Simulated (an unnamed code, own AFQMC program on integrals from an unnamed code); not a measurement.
# AlN (triplet): AFQMC on the coupled-cluster ladder at distance Al1–N2 = 1.979 Å, 6-31G, part 2 of 2

unnamed code, Gaussian basis, and an in-house AFQMC program on its integrals; all values are calculated; 6-31G, frozen cores. Earlier steps stand in the parts before.

## (11) Full CI (quintet)

in.yaml reads:

```yaml
crystal:
  periodic: [false, false, false]
  atoms:
    - {symbol: Al, position_ang: [0.000000, 0.000000, 0.000000]}
    - {symbol: N, position_ang: [0.000000, 0.000000, 1.979000]}
basis:
  gaussian: {orbitals: 6-31G}
magnetization: {spin_polarized: false, initial_magnetization: 4}
correlation: {method: fci, electrons: outside_noble_gas}
```

Started as:

```bash
> dft run in.yaml --threads 1 --pin off --events-out ev --progress --plain --max-ram 24576MiB --backend cuda --devices 0, --max-vram 18GiB
```

What it wrote, cut to the lines that bear on the results:

```text
Functional definition: HF
  name "HF"
  cite "Fock, Z. Phys. 61, 126 (1930) doi:10.1007/BF01340294"
  parent pbe
[...]
453 factors; integrals over basis functions are off by at most 1.4e-7 eV
[...]
mean field -8059.59766651 eV, -296.1847512528 hartree, gradient 1.1e-6 eV, S^2 6.000000; 4 other end points of the search recorded, 0 dependent functions left out
6 core orbitals not correlated: weight in the atoms' cores, before any rotation towards them, 1.000 or more for the frozen orbitals, at most 0.000 for the correlated occupied ones
reference -8059.59766651 eV, -296.1847512528 hartree; 6, 2 occupied and 10, 14 virtual orbitals, 453 factors
state -8062.18642840 eV, -296.2798864975 hartree
Total energy: -8062.18642840 eV, -296.2798864975 hartree
```

It took 14 s on 1 × NVIDIA H100 80GB HBM3 with 1 thread of AMD EPYC 7R13 (Zen 3), shared host; peak host memory 1.5 GiB.

From the report: 240,128 determinants, symmetry B2.

## (12) CCSDT(Q) on UHF

in.yaml reads:

```yaml
crystal:
  periodic: [false, false, false]
  atoms:
    - {symbol: Al, position_ang: [0.000000, 0.000000, 0.000000]}
    - {symbol: N, position_ang: [0.000000, 0.000000, 1.979000]}
basis:
  gaussian: {orbitals: 6-31G}
magnetization: {spin_polarized: true, initial_magnetization: 2}
correlation: {method: ccsdt_q, electrons: outside_noble_gas}
```

Same command.

What it wrote, cut to the lines that bear on the results:

```text
Functional definition: HF
  name "HF"
  cite "Fock, Z. Phys. 61, 126 (1930) doi:10.1007/BF01340294"
  parent pbe
[...]
453 factors; integrals over basis functions are off by at most 1.4e-7 eV
[...]
mean field -8061.40447068 eV, -296.2511500814 hartree, gradient 1.9e-8 eV, S^2 2.023979; 20 other end points of the search recorded, 0 dependent functions left out
determinant -8061.40447068 eV, -296.2511500814 hartree, with singles and doubles -8064.17944187 eV, -296.3531283917 hartree
determinant -8061.40446254 eV, -296.2511497822 hartree, with singles and doubles -8064.17959485 eV, -296.3531340133 hartree
determinant -8060.87048355 eV, -296.2315264162 hartree, with singles and doubles -8064.01052174 eV, -296.3469206915 hartree
determinant -8058.55113040 eV, -296.1462917599 hartree, with singles and doubles -8061.10893432 eV, -296.2402893205 hartree
determinant -8058.32424336 eV, -296.1379538150 hartree, with singles and doubles -8061.32394999 eV, -296.2481910005 hartree
determinant -8061.40447068 eV, -296.2511500814 hartree, with singles and doubles -8064.18073447 eV, -296.3531758938 hartree
determinant -8061.40446254 eV, -296.2511497822 hartree, with singles and doubles -8064.18076985 eV, -296.3531771940 hartree
determinant -8060.87048355 eV, -296.2315264162 hartree, with singles and doubles -8064.02314239 eV, -296.3473844917 hartree
6 core orbitals not correlated: weight in the atoms' cores, before any rotation towards them, 1.000 or more for the frozen orbitals, at most 0.000 for the correlated occupied ones
reference -8061.40446254 eV, -296.2511497822 hartree; 5, 3 occupied and 11, 13 virtual orbitals, 453 factors
second order -2.15296061 eV of doubles, -0.00000000 eV of singles
cycle   1  -2.51685932 eV  change   -3.6e-1 eV  update   7.8e-2
[...]
cycle  21  -2.83376379 eV  change   -4.5e-7 eV  update   6.6e-7
perturbative correction -0.00645157 eV, -0.0002370908 hartree
Total energy: -8064.24467790 eV, -296.3555257714 hartree
```

It took 17 s on 1 × NVIDIA H100 80GB HBM3 with 1 thread of AMD EPYC 7R13 (Zen 3), shared host; peak host memory 1.5 GiB.

From the report: ⟨S²⟩ of the determinant 2.020 (pure triplet: 2.00); correlation -2.8402 eV; T1 0.022; largest double amplitude 0.08.

## (13) CCSDTQ on UHF

in.yaml, as its differences from that of step 12:

```diff
@@ -8,2 +8,2 @@
 magnetization: {spin_polarized: true, initial_magnetization: 2}
-correlation: {method: ccsdt_q, electrons: outside_noble_gas}
+correlation: {method: ccsdtq, electrons: outside_noble_gas}
```

Launched as before.

What it wrote, cut to the lines that bear on the results:

```text
Functional definition: HF
  name "HF"
  cite "Fock, Z. Phys. 61, 126 (1930) doi:10.1007/BF01340294"
  parent pbe
[...]
453 factors; integrals over basis functions are off by at most 1.4e-7 eV
[...]
mean field -8061.40447068 eV, -296.2511500814 hartree, gradient 1.9e-8 eV, S^2 2.023979; 20 other end points of the search recorded, 0 dependent functions left out
determinant -8061.40447068 eV, -296.2511500814 hartree, with singles and doubles -8064.17944187 eV, -296.3531283917 hartree
determinant -8061.40446254 eV, -296.2511497822 hartree, with singles and doubles -8064.17959485 eV, -296.3531340133 hartree
determinant -8060.87048355 eV, -296.2315264162 hartree, with singles and doubles -8064.01052174 eV, -296.3469206915 hartree
determinant -8058.55113040 eV, -296.1462917599 hartree, with singles and doubles -8061.10893432 eV, -296.2402893205 hartree
determinant -8058.32424336 eV, -296.1379538150 hartree, with singles and doubles -8061.32394999 eV, -296.2481910005 hartree
determinant -8061.40447068 eV, -296.2511500814 hartree, with singles and doubles -8064.18073447 eV, -296.3531758938 hartree
determinant -8061.40446254 eV, -296.2511497822 hartree, with singles and doubles -8064.18076985 eV, -296.3531771940 hartree
determinant -8060.87048355 eV, -296.2315264162 hartree, with singles and doubles -8064.02314239 eV, -296.3473844917 hartree
6 core orbitals not correlated: weight in the atoms' cores, before any rotation towards them, 1.000 or more for the frozen orbitals, at most 0.000 for the correlated occupied ones
reference -8061.40446254 eV, -296.2511497822 hartree; 5, 3 occupied and 11, 13 virtual orbitals, 453 factors
second order -2.15296061 eV of doubles, -0.00000000 eV of singles
cycle   1  -2.51685995 eV  change   -3.6e-1 eV  update   7.8e-2
[...]
cycle  24  -2.84065120 eV  change   -1.5e-7 eV  update   6.2e-7
Total energy: -8064.24511374 eV, -296.3555417884 hartree
```

Run time: 18 s. Hardware: 1 × NVIDIA H100 80GB HBM3 with 1 thread of AMD EPYC 7R13 (Zen 3), shared host; peak host memory 1.5 GiB.

From the report: ⟨S²⟩ of the determinant 2.020 (pure triplet: 2.00); correlation -2.8407 eV; T1 0.022; largest double amplitude 0.08.

## (14) Phaseless AFQMC, CISD trial on UHF

It reads the integrals that the CCSD(T) run on this determinant wrote.

Started as:

```bash
> afqmc ham --method phaseless --trial cisd --walkers 4000 --populations 20 --least-time 60 --time-step 0.005 --steps-per-block 50 --equilibration-blocks 28 --max-blocks 4000 --target-error 0.00017 --factor-cut 1e-05 --start spin_pure --seed 6725 --release-times 0.24,0.51,0.99,1.62,2.4 --release-step 0.03 --release-every 3 --taylor-order 6
```

What it wrote:

```text
orbitals 16  electrons 5 3  factors 87 of 270
reference energy -296.25114724 Eh
CCSD correlation -0.10202679 Eh in 13 cycles, weight of the determinant in the CISD state 0.9088
energy of the start -296.352990 Eh
 block  time / (1/Eh)  mean weight  energy / Eh
     1     0.250  0.9999  -296.352342
     2     0.500  1.0001  -296.352623
     3     0.750  0.9999  -296.353225
     4     1.000  0.9999  -296.353420
     5     1.250  1.0002  -296.353741
     6     1.500  1.0000  -296.354080
     7     1.750  1.0001  -296.354493
     8     2.000  0.9999  -296.354672
     9     2.250  1.0001  -296.354325
    10     2.500  1.0001  -296.354536
    11     2.750  0.9999  -296.354818
    12     3.000  1.0000  -296.354791
    13     3.250  0.9999  -296.355132
    14     3.500  0.9998  -296.354898
    15     3.750  1.0002  -296.354713
    16     4.000  0.9999  -296.354629
    17     4.250  0.9998  -296.354702
    18     4.500  0.9999  -296.354658
    19     4.750  0.9999  -296.354844
    20     5.000  0.9999  -296.355009
    21     5.250  1.0001  -296.355199
    22     5.500  1.0000  -296.355319
    23     5.750  1.0000  -296.354940
    24     6.000  1.0000  -296.357307
    25     6.250  1.0000  -296.355015
    26     6.500  0.9998  -296.355153
    27     6.750  1.0000  -296.355231
    28     7.000  1.0000  -296.355051
    29     7.250  0.9999  -296.354971
    30     7.500  1.0001  -296.355075
    31     7.750  0.9998  -296.355154
    32     8.000  1.0002  -296.354943
    33     8.250  1.0000  -296.355085
    34     8.500  1.0000  -296.354852
    35     8.750  1.0001  -296.355093
    36     9.000  1.0000  -296.355150
    37     9.250  1.0001  -296.355127
    38     9.500  1.0000  -296.355163
    39     9.750  0.9999  -296.354945
    40    10.000  1.0001  -296.355014
    41    10.250  1.0002  -296.354955
    42    10.500  1.0002  -296.355286
    43    10.750  1.0000  -296.354929
    44    11.000  1.0000  -296.354878
    45    11.250  1.0000  -296.354929
    46    11.500  1.0002  -296.354992
    47    11.750  1.0000  -296.355399
    48    12.000  1.0000  -296.355391
    49    12.250  1.0000  -296.355609
    50    12.500  1.0000  -296.355576
    51    12.750  1.0000  -296.355291
    52    13.000  1.0002  -296.355116
    53    13.250  0.9999  -296.354909
    54    13.500  1.0000  -296.354589
    55    13.750  1.0000  -296.354868
    56    14.000  1.0000  -296.354996
    57    14.250  1.0001  -296.355214
    58    14.500  1.0001  -296.355317
    59    14.750  1.0001  -296.356012
    60    15.000  0.9997  -296.356049
    61    15.250  1.0003  -296.355665
    62    15.500  1.0003  -296.355337
    63    15.750  1.0001  -296.355345
    64    16.000  1.0003  -296.355189
    65    16.250  1.0002  -296.355009
    66    16.500  1.0000  -296.355287
    67    16.750  1.0001  -296.355306
    68    17.000  1.0000  -296.355351
    69    17.250  1.0000  -296.355233
    70    17.500  0.9999  -296.355281
    71    17.750  1.0001  -296.355518
    72    18.000  1.0001  -296.355349
    73    18.250  1.0000  -296.355199
    74    18.500  1.0001  -296.355258
    75    18.750  1.0000  -296.355248
    76    19.000  1.0003  -296.355246
    77    19.250  1.0002  -296.354690
    78    19.500  1.0000  -296.354830
error from the spread of 20 populations
released: time / (1/Eh)  energy / Eh  error  mean overlap
  0.24  -296.355318  0.000060  1.0006
  0.51  -296.355347  0.000071  1.0001
  0.99  -296.355437  0.000066  0.9963
  1.62  -296.355470  0.000058  0.9938
  2.40  -296.355523  0.000080  0.9901
energy -296.355184 +/- 0.000072 Eh
```

Energy -8064.2354 ± 0.0020 eV. Caveats: constraint bias not in the error.

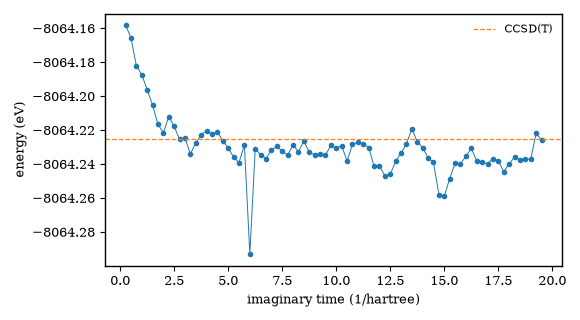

Block energies along the walk.

## (15) All levels side by side

The full CI on restricted orbitals is not used as the yardstick for these unrestricted rows.

On the UHF determinant, counted from CCSDTQ (a yardstick, not exact):

| level | energy (eV) | from CCSDTQ (meV) | statistical error (meV) |
| --- | --- | --- | --- |
| HF | -8061.4044 | +2840.7 |  |
| MP2 | -8063.5573 | +687.8 |  |
| CCSD | -8064.1807 | +64.4 |  |
| CCSD(T) | -8064.2255 | +19.6 |  |
| CCSDT(Q) | -8064.2447 | +0.4 |  |
| CCSDTQ | -8064.2451 | 0.0 |  |
| Phaseless AFQMC, CISD trial, step 0.005, 4000 walkers | -8064.2354 | +9.7 | 2.0 |

The functionals' totals stand on their own zeros and serve differences with other points: PBE -8076.437 eV; r2SCAN -8080.208 eV; PBE0 -8077.047 eV; B3LYP -8082.498 eV; wB97M-V -8081.210 eV; B2PLYP -8076.825 eV.

## (16) Results

The summary covers parts 1 to 2.

| quantity | value |
| --- | --- |
| CCSD(T) on UHF from CCSDTQ | +19.6 meV |
| Phaseless AFQMC, CISD trial on UHF from CCSDTQ | +9.7 ± 2.0 meV |

What this shows: On UHF the phaseless walk with the CISD trial lies +9.7 meV from CCSDTQ, 5 times its error bar. Error bars are statistical and leave out the constraint, the time step and what remains of the start.
